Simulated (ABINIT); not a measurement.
# CsBH4 (F-43m): G0W0 with ABINIT, start to end, part 2 of 3

Wanted: ground state, empty states, screening and self-energy for CsBH4 (F-43m).

ABINIT 10.8.3; PBEsol and many-body steps on it, plane waves. Known limits of the many-body steps: not at the basis limit; screening head approximate; coarse k mesh.

So far. Step 2 (Ground state): The gap is indirect, with the least direct gap 0.008 eV higher.

## (3) Bands along the symmetry lines

Level of this step: DFT, PBEsol with spin-orbit coupling, plane waves, norm-conserving pseudopotentials (ABINIT).

The cheap functional maps the bands first; the places of the edges decide which points the dearer methods must see.

File run.abi:

```
acell 3*1.0 Angstrom
rprim 
  0.000000000000 3.665985860000 3.665985860000
  3.665985860000 0.000000000000 3.665985860000
  3.665985860000 3.665985860000 0.000000000000
ntypat 3
znucl 55 5 1
natom 6
typat 1 2 3 3 3 3
xred 
  0.000000000000 0.000000000000 0.000000000000
  0.500000000000 0.500000000000 0.500000000000
  0.596621622500 0.596621622500 0.596621622500
  0.210135132500 0.596621622500 0.596621622500
  0.596621622500 0.596621622500 0.210135132500
  0.596621622500 0.210135132500 0.596621622500
pp_dirpath "pseudos"
pseudos "Cs.upf, B.upf, H.upf"
ecut 34
nspinor 2
iscf -2
irdden 1
kptopt 0
nkpt 26
kpt 
  0.00000000 0.00000000 0.00000000
  -0.12500000 -0.12500000 0.00000000
  -0.25000000 -0.25000000 0.00000000
  -0.37500000 -0.37500000 0.00000000
  -0.50000000 -0.50000000 0.00000000
  -0.46875000 -0.46875000 0.06250000
  -0.43750000 -0.43750000 0.12500000
  -0.40625000 -0.40625000 0.18750000
  -0.37500000 -0.37500000 0.25000000
  -0.37500000 0.00000000 0.37500000
  -0.28125000 0.00000000 0.28125000
  -0.18750000 0.00000000 0.18750000
  -0.09375000 0.00000000 0.09375000
  0.00000000 0.00000000 0.00000000
  0.00000000 0.00000000 0.12500000
  0.00000000 0.00000000 0.25000000
  0.00000000 0.00000000 0.37500000
  -0.00000000 0.00000000 0.50000000
  -0.12500000 -0.06250000 0.43750000
  -0.25000000 -0.12500000 0.37500000
  -0.37500000 -0.18750000 0.31250000
  -0.50000000 -0.25000000 0.25000000
  -0.50000000 -0.31250000 0.18750000
  -0.50000000 -0.37500000 0.12500000
  -0.50000000 -0.43750000 0.06250000
  -0.50000000 -0.50000000 0.00000000
istwfk *1
nband 32
nbdbuf 6
tolwfr 1e-08
nstep 40
prtwf 0
prtvol 0
indata_prefix "in"
outdata_prefix "out"
tmpdata_prefix "tmp"
```

On the command line:

```console
OMP_NUM_THREADS=1 mpirun -n 4 abinit run.abi > log
```

Numbers of over 12 decimals in the logs are rounded to 6 here.

The log of the run:

```text
.Version 10.8.3 of ABINIT. v10.8.2 released Aug 2026.

 Symmetries : space group F-4 3 m (#216); Bravais cF (face-center cubic)
[... echo of the input left out ...]
== DATASET  1 ==================================================================
-   mpi_nproc: 4, omp_nthreads: 1 (-1 if OMP is not activated)

--- !DatasetInfo
iteration_state: {dtset: 1, }
dimensions: {natom: 6, nkpt: 26, mband: 32, nsppol: 1, nspinor: 2, nspden: 1, mpw: 6346, }
cutoff_energies: {ecut:  34.0, pawecutdg:  -1.0, }
electrons: {nelect:   1.60000000E+01, charge:   0.00000000E+00, occopt:   1.00000000E+00, tsmear:   1.00000000E-02, }

 Real(R)+Recip(G) space primitive vectors, cartesian coordinates (Bohr,Bohr^-1):
 R(1)=  0.0000000  6.9277093  6.9277093  G(1)= -0.0721739  0.0721739  0.0721739
 R(2)=  6.9277093  0.0000000  6.9277093  G(2)=  0.0721739 -0.0721739  0.0721739
 R(3)=  6.9277093  6.9277093  0.0000000  G(3)=  0.0721739  0.0721739 -0.0721739
 Unit cell volume ucvol=  6.6496526E+02 bohr^3
 Angles (23,13,12)=  6.00000000E+01  6.00000000E+01  6.00000000E+01 degrees

 getcut: wavevector=  0.0000  0.0000  0.0000  ngfft=  54  54  54
         ecut(hartree)=     34.000   => boxcut(ratio)=   2.10055

--- Pseudopotential description ------------------------------------------------
- Cs Generated using ONCVPSP code by D. R. Hamann
- 55.00000   9.00000  180509                  znucl, zion, pspdat
12 -116133 3 -1 2384                          pspcod,pspxc,lmax,lloc,mmax
     nproj     2     4     4     2
     spin-orbit psp
        nprojso     4     4     4
  pspatm : epsatm=   22.12317220
         --- l  ekb(1:nproj) -->
             0    0.766533    6.213386
             1    6.294918    0.798812    0.024117    0.000128
             2    3.781903    0.916274    0.004041    0.000060
             3   -9.231504   -2.458610
  spin-orbit 1   -0.607116    0.409880    0.111045   -0.002249
  spin-orbit 2    0.151129   -0.067943    0.022411   -0.001632
  spin-orbit 3    0.009571    0.004890   -0.000260   -0.000079
 pspatm: atomic psp has been read  and splines computed

- B Generated using ONCVPSP code by D. R. Hamann
-  5.00000   3.00000  180509                  znucl, zion, pspdat
12 -116133 1 -1 1534                          pspcod,pspxc,lmax,lloc,mmax
     nproj     2     2     0     0
     spin-orbit psp
        nprojso     3     0     0
  pspatm : epsatm=    3.20236321
         --- l  ekb(1:nproj) -->
             0    1.247649    8.466567
[...]
spin-orbit 1    0.003221    0.000632   -0.000043
 pspatm: atomic psp has been read  and splines computed

- H Generated using ONCVPSP code by D. R. Hamann
-  1.00000   1.00000  180509                  znucl, zion, pspdat
12 -116133 1 -1 1180                          pspcod,pspxc,lmax,lloc,mmax
     nproj     2     2     0     0
     spin-orbit psp
        nprojso     2     0     0
  pspatm : epsatm=    0.35588979
[...]
3.6226E-01  3.6536E-01
 Non-SCF case, kpt   26 ( -0.50000 -0.50000  0.00000), residuals and eigenvalues=
[...]
2.3331E-01  2.3331E-01  2.6876E-01  2.6876E-01  2.7255E-01  2.7255E-01
  2.9267E-01  2.9267E-01  3.0310E-01  3.0310E-01  3.0475E-01  3.0475E-01
  3.6265E-01  3.6365E-01

--- !ResultsGS
iteration_state: {dtset: 1, }
comment   : Summary of ground state results
lattice_vectors:
- [  0.0000000,   6.9277093,   6.9277093, ]
- [  6.9277093,   0.0000000,   6.9277093, ]
- [  6.9277093,   6.9277093,   0.0000000, ]
lattice_lengths: [   9.79726,    9.79726,    9.79726, ]
lattice_angles: [ 60.000,  60.000,  60.000, ] # degrees, (23, 13, 12)
lattice_volume:   6.6496526E+02
convergence: {deltae:  0.000E+00, res2:  0.000E+00, residm:  9.989E-09, diffor:  0.000E+00, }
etotal    :  -2.87075309E+01
entropy   :   0.00000000E+00
fermie    :  -6.39393575E-02
cartesian_stress_tensor: null
pressure_GPa: null
xred      :
- [  0.0000E+00,   0.0000E+00,   0.0000E+00, Cs]
- [  5.0000E-01,   5.0000E-01,   5.0000E-01,  B]
- [  5.9662E-01,   5.9662E-01,   5.9662E-01,  H]
- [  2.1014E-01,   5.9662E-01,   5.9662E-01,  H]
- [  5.9662E-01,   5.9662E-01,   2.1014E-01,  H]
- [  5.9662E-01,   2.1014E-01,   5.9662E-01,  H]
cartesian_forces: null
force_length_stats: {min: null, max: null, mean: null, }

 Integrated electronic density in atomic spheres:
 ------------------------------------------------
 Atom  Sphere_radius  Integrated_density
[...]
================================================================================

 ----iterations are completed or convergence reached----

 Mean square residual over all n,k,spin=   70.363E-10; max=  99.886E-10
 reduced coordinates (array xred) for    6 atoms
[...]
0.596621622500      0.596621622500      0.210135132500
       0.596621622500      0.210135132500      0.596621622500

 cartesian coordinates (angstrom) at end:
    1      0.000000     0.000000     0.000000
    2      3.665986     3.665986     3.665986
    3      4.374413     4.374413     4.374413
    4      4.374413     2.957559     2.957559
    5      2.957559     2.957559     4.374413
    6      2.957559     4.374413     2.957559
 length scales=  1.889726125908  1.889726125908  1.889726125908 bohr
              =  1.000000000000  1.000000000000  1.000000000000 angstroms
 prteigrs : about to open file out_EIG
 Eigenvalues (hartree) for nkpt=  26  k points:
 kpt#   1, nband= 32, wtk=  1.00000, kpt=  0.0000  0.0000  0.0000 (reduced coord)
[...]
kpt#   2, nband= 32, wtk=  1.00000, kpt= -0.1250 -0.1250  0.0000 (reduced coord)
[...]
kpt#   3, nband= 32, wtk=  1.00000, kpt= -0.2500 -0.2500  0.0000 (reduced coord)
[...]
kpt#  25, nband= 32, wtk=  1.00000, kpt= -0.5000 -0.4375  0.0625 (reduced coord)
[...]
kpt#  26, nband= 32, wtk=  1.00000, kpt= -0.5000 -0.5000  0.0000 (reduced coord)
[...]
0.13855    0.13855    0.23331    0.23331    0.26876    0.26876    0.27255    0.27255
   0.29267    0.29267    0.30310    0.30310    0.30475    0.30475    0.36265    0.36365

== END DATASET(S) ==============================================================
================================================================================

 -outvars: echo values of variables after computation  --------
            nband          32
             nkpt          26
          spgroup         216
 [... the other variables as echoed above ...]

 Calculation completed.
```

Run time: 1.8 min. Hardware: 4 MPI ranks of Arm Neoverse V2, shared host; peak memory 0.5 GiB; 7.3 min of CPU time.

This step gave:

```yaml
gap: 5.510 eV
k_of_the_valence_top: -0.5, -0.25, 0.25
k_of_the_conduction_bottom: -0.5, -0.5, 0
least_direct_gap: 5.518 eV
```

The gap is 5.510 eV, as in the run before at this level.

Electronic bands along the path, in eV, zero at the top of the highest filled band; v1 is the highest filled band, c1 the lowest empty one:

```csv
point,v4,v3,v2,v1,c1,c2,c3,c4
Γ,-0.06,-0.06,-0.06,-0.06,5.90,5.90,6.83,6.83
X,-0.06,-0.06,-0.01,-0.01,5.51,5.51,8.09,8.09
U,-0.21,-0.17,-0.14,-0.13,6.16,6.18,7.84,7.85
jump to K,-0.21,-0.17,-0.14,-0.13,6.16,6.18,7.84,7.85
Γ,-0.06,-0.06,-0.06,-0.06,5.90,5.90,6.83,6.83
L,-0.32,-0.32,-0.32,-0.32,7.20,7.20,7.46,7.46
W,-0.38,-0.29,-0.08,0.00,6.67,6.70,6.94,6.95
X,-0.06,-0.06,-0.01,-0.01,5.51,5.51,8.09,8.09
```

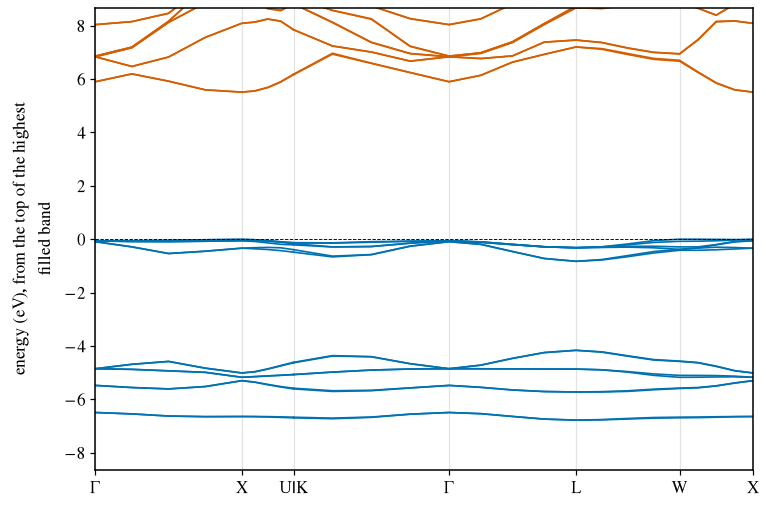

Electronic bands along the path; lines of filled and empty bands in two colours.

## (4) Empty states on the mesh, 2×2×2 mesh, 122 bands

The sums over transitions need many empty states on a uniform mesh; this step solves for them.

File run.abi:

```
acell 3*1.0 Angstrom
rprim 
  0.000000000000 3.665985860000 3.665985860000
  3.665985860000 0.000000000000 3.665985860000
  3.665985860000 3.665985860000 0.000000000000
ntypat 3
znucl 55 5 1
natom 6
typat 1 2 3 3 3 3
xred 
  0.000000000000 0.000000000000 0.000000000000
  0.500000000000 0.500000000000 0.500000000000
  0.596621622500 0.596621622500 0.596621622500
  0.210135132500 0.596621622500 0.596621622500
  0.596621622500 0.596621622500 0.210135132500
  0.596621622500 0.210135132500 0.596621622500
pp_dirpath "pseudos"
pseudos "Cs.upf, B.upf, H.upf"
ecut 34
nspinor 2
ngkpt 2 2 2
nshiftk 1
shiftk 0 0 0
kptopt 1
chksymbreak 0
iscf -2
irdden 1
istwfk *1
nband 122
nbdbuf 10
tolwfr 1e-09
nstep 60
prtvol 0
indata_prefix "in"
outdata_prefix "out"
tmpdata_prefix "tmp"
```

The log of the run:

```text
.Version 10.8.3 of ABINIT. v10.8.2 released Aug 2026.

 Symmetries : space group F-4 3 m (#216); Bravais cF (face-center cubic)
[... echo of the input left out ...]
== DATASET  1 ==================================================================
-   mpi_nproc: 4, omp_nthreads: 1 (-1 if OMP is not activated)
-    --> not optimal distribution: autoparal keyword recommended in input file <--

--- !DatasetInfo
iteration_state: {dtset: 1, }
dimensions: {natom: 6, nkpt: 3, mband: 122, nsppol: 1, nspinor: 2, nspden: 1, mpw: 6346, }
cutoff_energies: {ecut:  34.0, pawecutdg:  -1.0, }
electrons: {nelect:   1.60000000E+01, charge:   0.00000000E+00, occopt:   1.00000000E+00, tsmear:   1.00000000E-02, }

 Real(R)+Recip(G) space primitive vectors, cartesian coordinates (Bohr,Bohr^-1):
 R(1)=  0.0000000  6.9277093  6.9277093  G(1)= -0.0721739  0.0721739  0.0721739
 R(2)=  6.9277093  0.0000000  6.9277093  G(2)=  0.0721739 -0.0721739  0.0721739
 R(3)=  6.9277093  6.9277093  0.0000000  G(3)=  0.0721739  0.0721739 -0.0721739
 Unit cell volume ucvol=  6.6496526E+02 bohr^3
 Angles (23,13,12)=  6.00000000E+01  6.00000000E+01  6.00000000E+01 degrees

 getcut: wavevector=  0.0000  0.0000  0.0000  ngfft=  54  54  54
         ecut(hartree)=     34.000   => boxcut(ratio)=   2.10055

--- Pseudopotential description ------------------------------------------------
- Cs Generated using ONCVPSP code by D. R. Hamann
- 55.00000   9.00000  180509                  znucl, zion, pspdat
12 -116133 3 -1 2384                          pspcod,pspxc,lmax,lloc,mmax
     nproj     2     4     4     2
     spin-orbit psp
        nprojso     4     4     4
  pspatm : epsatm=   22.12317220
         --- l  ekb(1:nproj) -->
             0    0.766533    6.213386
             1    6.294918    0.798812    0.024117    0.000128
             2    3.781903    0.916274    0.004041    0.000060
             3   -9.231504   -2.458610
  spin-orbit 1   -0.607116    0.409880    0.111045   -0.002249
  spin-orbit 2    0.151129   -0.067943    0.022411   -0.001632
  spin-orbit 3    0.009571    0.004890   -0.000260   -0.000079
 pspatm: atomic psp has been read  and splines computed

- B Generated using ONCVPSP code by D. R. Hamann
-  5.00000   3.00000  180509                  znucl, zion, pspdat
12 -116133 1 -1 1534                          pspcod,pspxc,lmax,lloc,mmax
     nproj     2     2     0     0
     spin-orbit psp
        nprojso     3     0     0
  pspatm : epsatm=    3.20236321
         --- l  ekb(1:nproj) -->
             0    1.247649    8.466567
[...]
spin-orbit 1    0.003221    0.000632   -0.000043
 pspatm: atomic psp has been read  and splines computed

- H Generated using ONCVPSP code by D. R. Hamann
-  1.00000   1.00000  180509                  znucl, zion, pspdat
12 -116133 1 -1 1180                          pspcod,pspxc,lmax,lloc,mmax
     nproj     2     2     0     0
     spin-orbit psp
[...]
1.79E-10  4.51E-10  2.36E-10  3.82E-10  4.43E-10  7.74E-10  3.42E-10  5.96E-10
[...]
5.00E-10  6.56E-10
 -7.4712E-01 -7.4712E-01 -3.0262E-01 -3.0262E-01 -2.6532E-01 -2.6532E-01
 -2.4235E-01 -2.4235E-01 -2.4235E-01 -2.4235E-01 -6.7385E-02 -6.7385E-02
 -6.6195E-02 -6.6195E-02 -6.6195E-02 -6.6195E-02  1.5284E-01  1.5284E-01
[...]
1.0663E+00  1.0663E+00  1.0667E+00  1.0667E+00  1.0667E+00  1.0667E+00
  1.0710E+00  1.0710E+00  1.0710E+00  1.0710E+00  1.0960E+00  1.0960E+00
  1.0962E+00  1.0962E+00
 prteigrs : prtvol=0 or 1, do not print more k-points.

--- !ResultsGS
iteration_state: {dtset: 1, }
comment   : Summary of ground state results
lattice_vectors:
- [  0.0000000,   6.9277093,   6.9277093, ]
- [  6.9277093,   0.0000000,   6.9277093, ]
- [  6.9277093,   6.9277093,   0.0000000, ]
lattice_lengths: [   9.79726,    9.79726,    9.79726, ]
lattice_angles: [ 60.000,  60.000,  60.000, ] # degrees, (23, 13, 12)
lattice_volume:   6.6496526E+02
convergence: {deltae:  0.000E+00, res2:  0.000E+00, residm:  9.915E-10, diffor:  0.000E+00, }
etotal    :  -2.87075309E+01
entropy   :   0.00000000E+00
fermie    :  -6.39393575E-02
cartesian_stress_tensor: null
pressure_GPa: null
xred      :
- [  0.0000E+00,   0.0000E+00,   0.0000E+00, Cs]
- [  5.0000E-01,   5.0000E-01,   5.0000E-01,  B]
- [  5.9662E-01,   5.9662E-01,   5.9662E-01,  H]
- [  2.1014E-01,   5.9662E-01,   5.9662E-01,  H]
- [  5.9662E-01,   5.9662E-01,   2.1014E-01,  H]
- [  5.9662E-01,   2.1014E-01,   5.9662E-01,  H]
cartesian_forces: null
force_length_stats: {min: null, max: null, mean: null, }

 Integrated electronic density in atomic spheres:
 ------------------------------------------------
 Atom  Sphere_radius  Integrated_density
[...]
================================================================================

 ----iterations are completed or convergence reached----

 Mean square residual over all n,k,spin=   55.693E-11; max=  99.150E-11
 reduced coordinates (array xred) for    6 atoms
[...]
0.596621622500      0.596621622500      0.210135132500
       0.596621622500      0.210135132500      0.596621622500

 cartesian coordinates (angstrom) at end:
    1      0.000000     0.000000     0.000000
    2      3.665986     3.665986     3.665986
    3      4.374413     4.374413     4.374413
    4      4.374413     2.957559     2.957559
    5      2.957559     2.957559     4.374413
    6      2.957559     4.374413     2.957559
 length scales=  1.889726125908  1.889726125908  1.889726125908 bohr
              =  1.000000000000  1.000000000000  1.000000000000 angstroms
 prteigrs : about to open file out_EIG
 Eigenvalues (hartree) for nkpt=   3  k points:
 kpt#   1, nband=122, wtk=  0.12500, kpt=  0.0000  0.0000  0.0000 (reduced coord)
[...]
1.05108    1.05108    1.06496    1.06496    1.06633    1.06633    1.06672    1.06672
   1.06672    1.06672    1.07102    1.07102    1.07102    1.07102    1.09597    1.09600
   1.09618    1.09618
 prteigrs : prtvol=0 or 1, do not print more k-points.

== END DATASET(S) ==============================================================
================================================================================

 -outvars: echo values of variables after computation  --------
            nband         122
             nkpt           3
          spgroup         216
 [... the other variables as echoed above ...]

 Calculation completed.
```

Elapsed: 2.1 min, on 4 MPI ranks; peak memory 0.46 GiB.

Numbers from this step:

```yaml
gap: 5.518 eV
k_of_the_valence_top: 0.5, 0.5, 0
k_of_the_conduction_bottom: 0.5, 0.5, 0
least_direct_gap: 5.518 eV
k_points_computed: 3
lowest_point_of_the_top_converged_band_above_the_valence_top: 30.77 eV
```

On this mesh the gap is 5.518 eV.

## (5) Screening, 2×2×2 mesh, 112 bands, screening to 98 eV

The RPA dielectric matrix is built and inverted for each q.

This step: RPA screening on PBEsol with spin-orbit coupling, plane waves, norm-conserving pseudopotentials.

run.abi, as its differences from that of step 4:

```diff
@@ -25,10 +25,11 @@
 chksymbreak 0
-iscf -2
-irdden 1
 istwfk *1
-nband 122
-nbdbuf 10
-tolwfr 1e-09
-nstep 60
-prtvol 0
+occopt 1
+irdwfk 1
+optdriver 3
+nband 112
+ecuteps 3.6
+inclvkb 0
+awtr 1
+symchi 1
 indata_prefix "in"
```

The log of the run:

```text
.Version 10.8.3 of ABINIT. v10.8.2 released Aug 2026.

 Symmetries : space group F-4 3 m (#216); Bravais cF (face-center cubic)
[... echo of the input left out ...]
== DATASET  1 ==================================================================
-   mpi_nproc: 4, omp_nthreads: 1 (-1 if OMP is not activated)

--- !DatasetInfo
iteration_state: {dtset: 1, }
dimensions: {natom: 6, nkpt: 3, mband: 112, nsppol: 1, nspinor: 2, nspden: 1, mpw: 6346, }
cutoff_energies: {ecut:  34.0, pawecutdg:  -1.0, }
electrons: {nelect:   1.60000000E+01, charge:   0.00000000E+00, occopt:   1.00000000E+00, tsmear:   1.00000000E-02, }

 SCREENING: Calculation of the susceptibility and dielectric matrices

 Based on a program developped by R.W. Godby, V. Olevano, G. Onida, and L. Reining.
 Incorporated in ABINIT by V. Olevano, G.-M. Rignanese, and M. Torrent.
.Using double precision arithmetic ; gwpc =  8

[... cell and pseudopotentials left out ...]
--------------------------------------------------------------------------------

 ==== K-mesh for the wavefunctions ====
 Number of points in the irreducible wedge :     3
[... list of points left out ...]
 Together with 24 symmetry operations and time-reversal symmetry
 yields     8 points in the full Brillouin Zone.

 ==== Q-mesh for the screening function ====
 Number of points in the irreducible wedge :     3
[... list of points left out ...]
 Together with 24 symmetry operations and time-reversal symmetry
 yields     8 points in the full Brillouin Zone.

 setmesh: FFT mesh size selected  =    36x   36x   36
          total number of points  =        46656

 vcoul_init : cutoff-mode = AUXILIARY_FUNCTION
 q-points for optical limit:   1
     1)      0.000010    0.000020    0.000030

- screening: taking advantage of time-reversal symmetry
- Maximum band index for partially occupied states nbvw = 16
- Remaining bands to be divided among processors   nbcw = 96
- Number of bands treated by each node ~24

 Number of electrons calculated from density =   16.0000; Expected =   16.0000
 average of density, n =  0.024061
 r_s =    2.1488
 omega_plasma =   14.9629 [eV]

 calculating chi0 at frequencies [eV] :
  1    0.000000E+00    0.000000E+00
  2    0.000000E+00    1.496291E+01

--------------------------------------------------------------------------------
  q-point number  1        q = ( 0.000000, 0.000000, 0.000000) [r.l.u.]
--------------------------------------------------------------------------------
[... chi0 elements left out ...]
 For q-point:  0.000010 0.000020 0.000030
  dielectric constant =   2.2692
  dielectric constant without local fields =   2.6220

  Average fulfillment of the sum rule on Im[epsilon] for q-point    1 :     63.63  [%]
[... wings left out ...]
  q-point number  2        q = ( 0.500000, 0.000000, 0.000000) [r.l.u.]
--------------------------------------------------------------------------------
[... chi0 elements left out ...]
  Average fulfillment of the sum rule on Im[epsilon] for q-point    2 :     75.95  [%]

 [... 1 further q-points ...]
```

Wall time 10 s (4 MPI ranks); peak memory 1.1 GiB; 42 s of CPU time.

Numbers from this step:

```yaml
eps_infinity_with_local_fields_on_this_mesh_along_the_program_s_q_direction: 2.269
the_same_without_local_fields: 2.622
plasma_frequency: 14.96 eV
plane_waves_in_the_screening_matrix: 229
```

Local fields lower ε∞ by 13 %. On a Γ-centred mesh this coarse the value itself is usually too large, while a short band sum pulls it down.

(Continued in part 3 of 3.)

[Paths, hosts, dates, memory and timing lines, banners, echoed tables and standing remarks are left out of the program output.]

[Logs are printed without paths, hosts, clocks, repeated set-up lines and the standing remarks that a program may print on its own settings, such as how far it seeks lower states.]

[Runs of the session that timed out or met a known fault of the program may be left out.]

[Hosts, paths, dates, database ids (printed as entryN), source tags and the programs' standing remarks are cut or masked in the printed files.]

[G0W0 gaps are taken among the corrected bands and points alone; a level outside them can change the order at an edge.]

[Where the unnamed code stands beside ABINIT at settings called matched, ABINIT's density can come from a denser mesh and the files from another edition; pairs whose starting gaps differed by over 0.03 eV were left out, so agreement reads better than it is.]
